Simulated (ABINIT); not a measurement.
# A GW chain in ABINIT: LiBr (Fm-3m)

How does a plane-wave GW calculation on LiBr (Fm-3m) run from the first input to the gap?

Program: ABINIT 10.8.3. Level of theory: PBE and many-body steps on it, plane waves. Results are calculated unless marked as measured.

## Step 1: Set-up

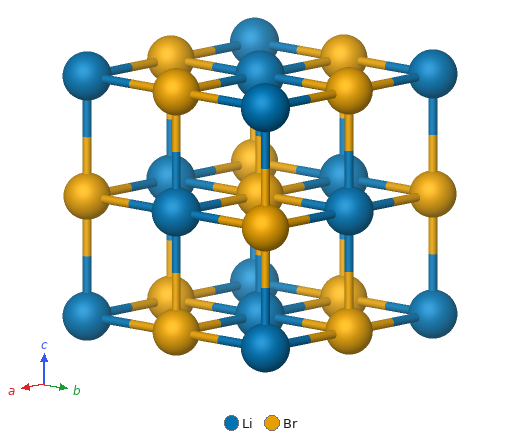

The starting structure, seen from a free direction (lithium blue, bromine orange). This picture shows the conventional cell, with its axes. Some periodic images of atoms are drawn too.

The cell and positions come from the Crystallography Open Database and are kept as given unless a step says otherwise.

## Step 2: Ground state

This step: ABINIT 10.8.3; DFT, PBE, plane waves, norm-conserving pseudopotentials.

The ground-state density comes first.

The input, run.abi:

```
acell 3*1.0 Angstrom
rprim 
  0.000000000000 2.750650000000 2.750650000000
  2.750650000000 0.000000000000 2.750650000000
  2.750650000000 2.750650000000 0.000000000000
ntypat 2
znucl 3 35
natom 2
typat 1 2
xred 
  0.000000000000 0.000000000000 0.000000000000
  0.500000000000 0.500000000000 0.500000000000
pp_dirpath "pseudos"
pseudos "Li.upf, Br.upf"
ecut 33
ngkpt 6 6 6
nshiftk 1
shiftk 0 0 0
kptopt 1
chksymbreak 0
nband 10
occopt 1
tolvrs 1e-10
nstep 60
prtwf 0
optforces 0
optstress 0
indata_prefix "in"
outdata_prefix "out"
tmpdata_prefix "tmp"
```

The run is started by

```console
> OMP_NUM_THREADS=1 mpirun -n 4 abinit run.abi > log
```

Numbers of over 12 decimals in the logs are rounded to 6 here.

The log of the run:

```text
.Version 10.8.3 of ABINIT. v10.8.2 released Aug 2026.

 Symmetries : space group Fm -3 m (#225); Bravais cF (face-center cubic)
================================================================================
 Values of the parameters that define the memory need of the present run
     intxc =       0    ionmov =       0      iscf =       7    lmnmax =       6
     lnmax =       6     mgfft =      40  mpssoang =       3    mqgrid =    3001
     natom =       2  nloc_mem =       1    nspden =       1   nspinor =       1
    nsppol =       1      nsym =      48    n1xccc =    2501    ntypat =       2
    occopt =       1   xclevel =       2
-    mband =          10        mffmem =           1         mkmem =           4
       mpw =        2569          nfft =       64000          nkpt =          16
================================================================================
  Rough estimation (10% accuracy) of disk space for files :
================================================================================

--------------------------------------------------------------------------------
------------- Echo of variables that govern the present computation ------------
--------------------------------------------------------------------------------
 -outvars: echo values of preprocessed input variables --------
            acell      1.8897261259E+00  1.8897261259E+00  1.8897261259E+00 Bohr

      chksymbreak           0
             ecut      3.30000000E+01 Hartree
-          fftalg         312

              ixc     -101130
              kpt      0.00000000E+00  0.00000000E+00  0.00000000E+00
                       1.66666667E-01  0.00000000E+00  0.00000000E+00
                       3.33333333E-01  0.00000000E+00  0.00000000E+00
                       5.00000000E-01  0.00000000E+00  0.00000000E+00
                       1.66666667E-01  1.66666667E-01  0.00000000E+00
                       3.33333333E-01  1.66666667E-01  0.00000000E+00
                       5.00000000E-01  1.66666667E-01  0.00000000E+00
                      -3.33333333E-01  1.66666667E-01  0.00000000E+00
                      -1.66666667E-01  1.66666667E-01  0.00000000E+00
   [... 5 further rows ...]
                      -3.33333333E-01  3.33333333E-01  1.66666667E-01
                      -3.33333333E-01  5.00000000E-01  1.66666667E-01
         kptrlatt        6    0    0      0    6    0      0    0    6
          kptrlen      4.41062819E+01
P           mkmem           4
            natom           2
            nband          10
            ngfft          40      40      40
             nkpt          16
            nstep          60
             nsym          48
           ntypat           2
              occ      2.000000  2.000000  2.000000  2.000000  2.000000  0.000000
                       0.000000  0.000000  0.000000  0.000000
        optforces           0
        optstress           0
            prtwf           0
            rprim      0.0000000000E+00  2.7506500000E+00  2.7506500000E+00
[...]
spgroup         225

           tolvrs      1.00000000E-10

             xred      0.0000000000E+00  0.0000000000E+00  0.0000000000E+00
[...]
znucl        3.00000   35.00000

================================================================================

 chkinp: Checking input parameters for consistency.

================================================================================
== DATASET  1 ==================================================================
-   mpi_nproc: 4, omp_nthreads: 1 (-1 if OMP is not activated)

--- !DatasetInfo
iteration_state: {dtset: 1, }
dimensions: {natom: 2, nkpt: 16, mband: 10, nsppol: 1, nspinor: 1, nspden: 1, mpw: 2569, }
cutoff_energies: {ecut:  33.0, pawecutdg:  -1.0, }
electrons: {nelect:   1.00000000E+01, charge:   0.00000000E+00, occopt:   1.00000000E+00, tsmear:   1.00000000E-02, }

 Real(R)+Recip(G) space primitive vectors, cartesian coordinates (Bohr,Bohr^-1):
 R(1)=  0.0000000  5.1979752  5.1979752  G(1)= -0.0961913  0.0961913  0.0961913
 R(2)=  5.1979752  0.0000000  5.1979752  G(2)=  0.0961913 -0.0961913  0.0961913
 R(3)=  5.1979752  5.1979752  0.0000000  G(3)=  0.0961913  0.0961913 -0.0961913
 Unit cell volume ucvol=  2.8088762E+02 bohr^3
 Angles (23,13,12)=  6.00000000E+01  6.00000000E+01  6.00000000E+01 degrees

 getcut: wavevector=  0.0000  0.0000  0.0000  ngfft=  40  40  40
         ecut(hartree)=     33.000   => boxcut(ratio)=   2.10421

--- Pseudopotential description ------------------------------------------------
- Li Generated using ONCVPSP code by D. R. Hamann
-  3.00000   3.00000  171031                  znucl, zion, pspdat
12 -101130 1 -1 1944                          pspcod,pspxc,lmax,lloc,mmax
     nproj     2     2     0
  pspatm : epsatm=    2.74360059
         --- l  ekb(1:nproj) -->
[...]
pspatm: atomic psp has been read  and splines computed

- Br Generated using ONCVPSP code by D. R. Hamann
- 35.00000   7.00000  171031                  znucl, zion, pspdat
12 -101130 2 -1 1098                          pspcod,pspxc,lmax,lloc,mmax
     nproj     2     2     2
  pspatm : epsatm=   11.64859065
         --- l  ekb(1:nproj) -->
[...]
2    2.589748    0.385882
 pspatm: atomic psp has been read  and splines computed

   1.43921912E+02                                ecore*ucvol(ha*bohr**3)
--------------------------------------------------------------------------------

_setup2: Arith. and geom. avg. npw (full set) are    2543.153    2543.120

================================================================================

--- !BeginCycle
iteration_state: {dtset: 1, }
solver: {iscf: 7, nstep: 60, nline: 4, wfoptalg: 0, }
tolerances: {tolvrs: 1.00E-10, }

     iter   Etot(hartree)      deltaE(h)  residm     vres2
 ETOT  1  -23.037612360590    -2.304E+01 9.291E-02 2.127E+01
 ETOT  2  -23.050973240722    -1.336E-02 3.682E-04 1.059E+00
 ETOT  3  -23.051052616838    -7.938E-05 1.216E-04 6.850E-02
 ETOT  4  -23.051054306194    -1.689E-06 2.654E-04 3.279E-03
 ETOT  5  -23.051054414895    -1.087E-07 7.648E-05 6.443E-05
 ETOT  6  -23.051054416885    -1.990E-09 1.623E-04 2.402E-06
 ETOT  7  -23.051054416992    -1.073E-10 3.777E-05 5.617E-08
 ETOT  8  -23.051054416995    -3.375E-12 7.633E-05 4.848E-10
 ETOT  9  -23.051054416996    -6.111E-13 1.586E-05 3.378E-12

 At SCF step    9       vres2   =  3.38E-12 < tolvrs=  1.00E-10 =>converged.

--- !ResultsGS
iteration_state: {dtset: 1, }
comment   : Summary of ground state results
lattice_vectors:
- [  0.0000000,   5.1979752,   5.1979752, ]
- [  5.1979752,   0.0000000,   5.1979752, ]
- [  5.1979752,   5.1979752,   0.0000000, ]
lattice_lengths: [   7.35105,    7.35105,    7.35105, ]
lattice_angles: [ 60.000,  60.000,  60.000, ] # degrees, (23, 13, 12)
lattice_volume:   2.8088762E+02
convergence: {deltae: -6.111E-13, res2:  3.378E-12, residm:  1.586E-05, diffor:  0.000E+00, }
etotal    :  -2.30510544E+01
entropy   :   0.00000000E+00
fermie    :   2.28292420E-02
cartesian_stress_tensor: null
pressure_GPa: null
xred      :
- [  0.0000E+00,   0.0000E+00,   0.0000E+00, Li]
- [  5.0000E-01,   5.0000E-01,   5.0000E-01, Br]
cartesian_forces: null
force_length_stats: {min: null, max: null, mean: null, }

 Integrated electronic density in atomic spheres:
 ------------------------------------------------
 Atom  Sphere_radius  Integrated_density
    1        2.00000          2.15241485
    2        2.00000          4.27285199
================================================================================

 ----iterations are completed or convergence reached----

 Mean square residual over all n,k,spin=   99.117E-09; max=  15.856E-06
 reduced coordinates (array xred) for    2 atoms
       0.000000000000      0.000000000000      0.000000000000
       0.500000000000      0.500000000000      0.500000000000
 rms dE/dt=  0.0000E+00; max dE/dt=  0.0000E+00; dE/dt below (all hartree)
    1       0.000000000000      0.000000000000      0.000000000000
    2       0.000000000000      0.000000000000      0.000000000000

 cartesian coordinates (angstrom) at end:
    1      0.000000     0.000000     0.000000
    2      2.750650     2.750650     2.750650
 length scales=  1.889726125908  1.889726125908  1.889726125908 bohr
              =  1.000000000000  1.000000000000  1.000000000000 angstroms
 prteigrs : about to open file out_EIG
 Fermi (or HOMO) energy (hartree) =   0.02283   Average Vxc (hartree)=  -0.31325
 Eigenvalues (hartree) for nkpt=  16  k points:
 kpt#   1, nband= 10, wtk=  0.00463, kpt=  0.0000  0.0000  0.0000 (reduced coord)
  -1.60726   -0.47083    0.02283    0.02283    0.02283    0.20430    0.40939    0.40939
   0.40939    0.47298
 prteigrs : prtvol=0 or 1, do not print more k-points.

--- !EnergyTerms
iteration_state     : {dtset: 1, }
comment             : Components of total free energy in Hartree
kinetic             :  9.58995493609746E+00
hartree             :  3.26739585855343E+00
xc                  : -6.89976356192876E+00
Ewald energy        : -1.49909710692420E+01
psp_core            :  5.12382542197280E-01
local_psp           : -1.20892831666368E+01
non_local_psp       : -2.44076995603635E+00
total_energy        : -2.30510544169958E+01
total_energy_eV     : -6.27251145118000E+02
band_energy         : -4.27329971448370E+00

== END DATASET(S) ==============================================================
================================================================================

 -outvars: echo values of variables after computation  --------
           etotal     -2.3051054417E+01
            nband          10
             nkpt          16
          spgroup         225
 [... the other variables as echoed above ...]

 Calculation completed.
```

Elapsed: 5.1 s, on 4 MPI ranks of Arm Neoverse V1, shared host; peak memory 0.28 GiB.

Numbers from this step:

| Quantity | Value |
| --- | --- |
| total energy | -627.2511 eV |
| gap | 4.938 eV |
| k of the valence top | 0, 0, 0 |
| k of the conduction bottom | 0, 0, 0 |
| least direct gap | 4.938 eV |

The gap is direct, at Γ.

## Step 3: Bands along the symmetry lines

Levels along a band path, at the cheap level, show where the edges lie and whether the meshes to come will hold them.

The input, run.abi:

```
acell 3*1.0 Angstrom
rprim 
  0.000000000000 2.750650000000 2.750650000000
  2.750650000000 0.000000000000 2.750650000000
  2.750650000000 2.750650000000 0.000000000000
ntypat 2
znucl 3 35
natom 2
typat 1 2
xred 
  0.000000000000 0.000000000000 0.000000000000
  0.500000000000 0.500000000000 0.500000000000
pp_dirpath "pseudos"
pseudos "Li.upf, Br.upf"
ecut 33
iscf -2
irdden 1
kptopt 0
nkpt 50
kpt 
  0.00000000 0.00000000 0.00000000
  0.06250000 0.00000000 0.06250000
  0.12500000 0.00000000 0.12500000
  0.18750000 0.00000000 0.18750000
  0.25000000 0.00000000 0.25000000
  0.31250000 0.00000000 0.31250000
  0.37500000 0.00000000 0.37500000
  0.43750000 0.00000000 0.43750000
  0.50000000 0.00000000 0.50000000
  0.51562500 0.03125000 0.51562500
  0.53125000 0.06250000 0.53125000
  0.54687500 0.09375000 0.54687500
  0.56250000 0.12500000 0.56250000
  0.57812500 0.15625000 0.57812500
  0.59375000 0.18750000 0.59375000
  0.60937500 0.21875000 0.60937500
  0.62500000 0.25000000 0.62500000
  0.37500000 0.37500000 0.75000000
  0.32812500 0.32812500 0.65625000
  0.28125000 0.28125000 0.56250000
  0.23437500 0.23437500 0.46875000
  0.18750000 0.18750000 0.37500000
  0.14062500 0.14062500 0.28125000
  0.09375000 0.09375000 0.18750000
  0.04687500 0.04687500 0.09375000
  0.00000000 0.00000000 0.00000000
  0.06250000 0.06250000 0.06250000
  0.12500000 0.12500000 0.12500000
  0.18750000 0.18750000 0.18750000
  0.25000000 0.25000000 0.25000000
  0.31250000 0.31250000 0.31250000
  0.37500000 0.37500000 0.37500000
  0.43750000 0.43750000 0.43750000
  0.50000000 0.50000000 0.50000000
  0.50000000 0.46875000 0.53125000
  0.50000000 0.43750000 0.56250000
  0.50000000 0.40625000 0.59375000
  0.50000000 0.37500000 0.62500000
  0.50000000 0.34375000 0.65625000
  0.50000000 0.31250000 0.68750000
  0.50000000 0.28125000 0.71875000
  0.50000000 0.25000000 0.75000000
  0.50000000 0.21875000 0.71875000
  0.50000000 0.18750000 0.68750000
  0.50000000 0.15625000 0.65625000
  0.50000000 0.12500000 0.62500000
  0.50000000 0.09375000 0.59375000
  0.50000000 0.06250000 0.56250000
  0.50000000 0.03125000 0.53125000
  0.50000000 0.00000000 0.50000000
istwfk *1
nband 12
nbdbuf 2
tolwfr 1e-08
nstep 40
prtwf 0
prtvol 0
indata_prefix "in"
outdata_prefix "out"
tmpdata_prefix "tmp"
```

The log of the run:

```text
.Version 10.8.3 of ABINIT. v10.8.2 released Aug 2026.

 Symmetries : space group Fm -3 m (#225); Bravais cF (face-center cubic)
[... echo of the input left out ...]
== DATASET  1 ==================================================================
-   mpi_nproc: 4, omp_nthreads: 1 (-1 if OMP is not activated)

--- !DatasetInfo
iteration_state: {dtset: 1, }
dimensions: {natom: 2, nkpt: 50, mband: 12, nsppol: 1, nspinor: 1, nspden: 1, mpw: 2637, }
cutoff_energies: {ecut:  33.0, pawecutdg:  -1.0, }
electrons: {nelect:   1.00000000E+01, charge:   0.00000000E+00, occopt:   1.00000000E+00, tsmear:   1.00000000E-02, }

 Real(R)+Recip(G) space primitive vectors, cartesian coordinates (Bohr,Bohr^-1):
 R(1)=  0.0000000  5.1979752  5.1979752  G(1)= -0.0961913  0.0961913  0.0961913
 R(2)=  5.1979752  0.0000000  5.1979752  G(2)=  0.0961913 -0.0961913  0.0961913
 R(3)=  5.1979752  5.1979752  0.0000000  G(3)=  0.0961913  0.0961913 -0.0961913
 Unit cell volume ucvol=  2.8088762E+02 bohr^3
 Angles (23,13,12)=  6.00000000E+01  6.00000000E+01  6.00000000E+01 degrees

 getcut: wavevector=  0.0000  0.0000  0.0000  ngfft=  40  40  40
         ecut(hartree)=     33.000   => boxcut(ratio)=   2.10421

--- Pseudopotential description ------------------------------------------------
- Li Generated using ONCVPSP code by D. R. Hamann
-  3.00000   3.00000  171031                  znucl, zion, pspdat
12 -101130 1 -1 1944                          pspcod,pspxc,lmax,lloc,mmax
     nproj     2     2     0
  pspatm : epsatm=    2.74360059
         --- l  ekb(1:nproj) -->
             0   -4.951544   -1.544797
             1   -2.250661   -0.474685
 pspatm: atomic psp has been read  and splines computed

- Br Generated using ONCVPSP code by D. R. Hamann
- 35.00000   7.00000  171031                  znucl, zion, pspdat
12 -101130 2 -1 1098                          pspcod,pspxc,lmax,lloc,mmax
     nproj     2     2     2
  pspatm : epsatm=   11.64859065
         --- l  ekb(1:nproj) -->
             0    8.455549    0.878460
[...]
pspatm: atomic psp has been read  and splines computed

--------------------------------------------------------------------------------

================================================================================
 prteigrs : about to open file out_EIG
 Non-SCF case, kpt    1 (  0.00000  0.00000  0.00000), residuals and eigenvalues=
  2.47E-09  5.81E-09  1.33E-09  1.89E-09  5.30E-09  8.12E-09  2.68E-09  4.27E-09
  7.24E-09  7.81E-09  5.92E-08  1.03E-07
 -1.6073E+00 -4.7083E-01  2.2829E-02  2.2829E-02  2.2829E-02  2.0430E-01
  4.0939E-01  4.0939E-01  4.0939E-01  4.7298E-01  4.7298E-01  4.7298E-01
 Non-SCF case, kpt    2 (  0.06250  0.00000  0.06250), residuals and eigenvalues=
  7.03E-09  1.48E-09  3.19E-09  1.94E-09  3.64E-09  4.61E-09  6.64E-09  8.99E-10
  3.12E-09  3.66E-09  1.95E-09  3.57E-06
 -1.6072E+00 -4.7003E-01  1.7366E-02  2.0952E-02  2.0952E-02  2.1225E-01
[...]
Non-SCF case, kpt    3 (  0.12500  0.00000  0.12500), residuals and eigenvalues=
  4.49E-09  8.29E-09  9.25E-10  1.15E-09  1.68E-09  7.44E-09  2.08E-09  5.65E-09
  7.92E-09  9.27E-09  8.72E-09  9.05E-05
[...]
Non-SCF case, kpt   49 (  0.50000  0.03125  0.53125), residuals and eigenvalues=
[...]
Non-SCF case, kpt   50 (  0.50000  0.00000  0.50000), residuals and eigenvalues=
[...]
-1.6072E+00 -4.4658E-01 -8.2814E-02 -1.8860E-02 -1.8860E-02  2.5238E-01
  2.8458E-01  4.4981E-01  4.7990E-01  4.7990E-01  6.0339E-01  6.6821E-01

--- !ResultsGS
iteration_state: {dtset: 1, }
comment   : Summary of ground state results
lattice_vectors:
- [  0.0000000,   5.1979752,   5.1979752, ]
- [  5.1979752,   0.0000000,   5.1979752, ]
- [  5.1979752,   5.1979752,   0.0000000, ]
lattice_lengths: [   7.35105,    7.35105,    7.35105, ]
lattice_angles: [ 60.000,  60.000,  60.000, ] # degrees, (23, 13, 12)
lattice_volume:   2.8088762E+02
convergence: {deltae:  0.000E+00, res2:  0.000E+00, residm:  9.943E-09, diffor:  0.000E+00, }
etotal    :  -2.30510544E+01
entropy   :   0.00000000E+00
fermie    :   2.28292420E-02
cartesian_stress_tensor: null
pressure_GPa: null
xred      :
- [  0.0000E+00,   0.0000E+00,   0.0000E+00, Li]
- [  5.0000E-01,   5.0000E-01,   5.0000E-01, Br]
cartesian_forces: null
force_length_stats: {min: null, max: null, mean: null, }

 Integrated electronic density in atomic spheres:
 ------------------------------------------------
 Atom  Sphere_radius  Integrated_density
[...]
================================================================================

 ----iterations are completed or convergence reached----

 Mean square residual over all n,k,spin=   43.051E-10; max=  99.430E-10
 reduced coordinates (array xred) for    2 atoms
       0.000000000000      0.000000000000      0.000000000000
       0.500000000000      0.500000000000      0.500000000000

 cartesian coordinates (angstrom) at end:
[...]
length scales=  1.889726125908  1.889726125908  1.889726125908 bohr
              =  1.000000000000  1.000000000000  1.000000000000 angstroms
 prteigrs : about to open file out_EIG
 Eigenvalues (hartree) for nkpt=  50  k points:
 kpt#   1, nband= 12, wtk=  1.00000, kpt=  0.0000  0.0000  0.0000 (reduced coord)
[...]
kpt#   2, nband= 12, wtk=  1.00000, kpt=  0.0625  0.0000  0.0625 (reduced coord)
[...]
kpt#   3, nband= 12, wtk=  1.00000, kpt=  0.1250  0.0000  0.1250 (reduced coord)
[...]
kpt#  49, nband= 12, wtk=  1.00000, kpt=  0.5000  0.0313  0.5313 (reduced coord)
  -1.60719   -0.44659   -0.08235   -0.01972   -0.01886    0.25358    0.28634    0.44828
   0.47317    0.48074    0.60956    0.66665
 kpt#  50, nband= 12, wtk=  1.00000, kpt=  0.5000  0.0000  0.5000 (reduced coord)
  -1.60719   -0.44658   -0.08281   -0.01886   -0.01886    0.25238    0.28458    0.44981
   0.47990    0.47990    0.60339    0.66821

== END DATASET(S) ==============================================================
================================================================================

 -outvars: echo values of variables after computation  --------
            nband          12
             nkpt          50
          spgroup         225
 [... the other variables as echoed above ...]

 Calculation completed.
```

Elapsed: 6.5 s, on 4 MPI ranks; peak memory 0.26 GiB; 26 s of CPU time.

This step gave:

```
gap                        : 4.933 eV
k of the valence top       : 0.0938, 0.0938, 0.1875
k of the conduction bottom : 0, 0, 0
least direct gap           : 4.938 eV
```

The gap is 4.933 eV, −0.005 eV from the run before at this level.

The electronic bands at the labelled points (eV, zero at the top of the highest filled band; v1 is the highest filled band, c1 the lowest empty one):

```tsv
point	v4	v3	v2	v1	c1	c2	c3	c4
Γ	-13.44	0.00	0.00	0.00	4.93	10.51	10.51	10.51
X	-12.78	-2.88	-1.14	-1.14	6.24	7.12	11.61	12.43
U	-12.80	-2.49	-1.85	-0.86	6.64	8.73	10.30	10.57
jump to K	-12.80	-2.49	-1.85	-0.86	6.64	8.73	10.30	10.57
Γ	-13.44	0.00	0.00	0.00	4.93	10.51	10.51	10.51
L	-12.97	-2.88	-0.27	-0.27	5.62	8.11	8.11	11.75
W	-12.78	-2.14	-2.14	-1.14	8.01	8.57	9.45	9.45
X	-12.78	-2.88	-1.14	-1.14	6.24	7.12	11.61	12.43
```

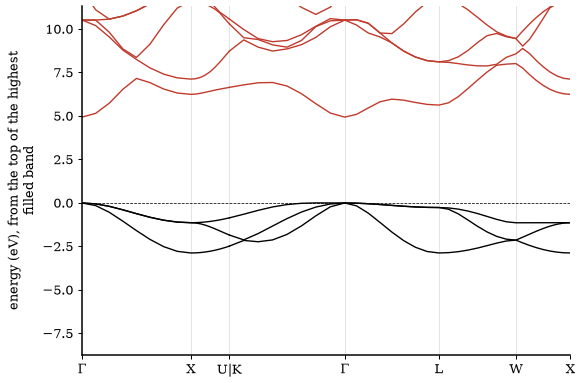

Electronic bands along the path; lines of filled and empty bands in two colours.

(Continued in part 2 of 2.)

[Paths, hosts, dates, memory and timing lines, banners, echoed tables and standing remarks are left out of the program output.]

[Logs are printed without paths, hosts, clocks, repeated set-up lines and the standing remarks that a program may print on its own settings, such as how far it seeks lower states.]

[Runs of the session that timed out or met a known fault of the program may be left out.]

[Hosts, paths, dates, database ids (printed as entryN), source tags and the programs' standing remarks are cut or masked in the printed files.]

[G0W0 gaps are taken among the corrected bands and points alone; a level outside them can change the order at an edge.]

[Where the unnamed code stands beside ABINIT at settings called matched, ABINIT's density can come from a denser mesh and the files from another edition; pairs whose starting gaps differed by over 0.03 eV were left out, so agreement reads better than it is.]
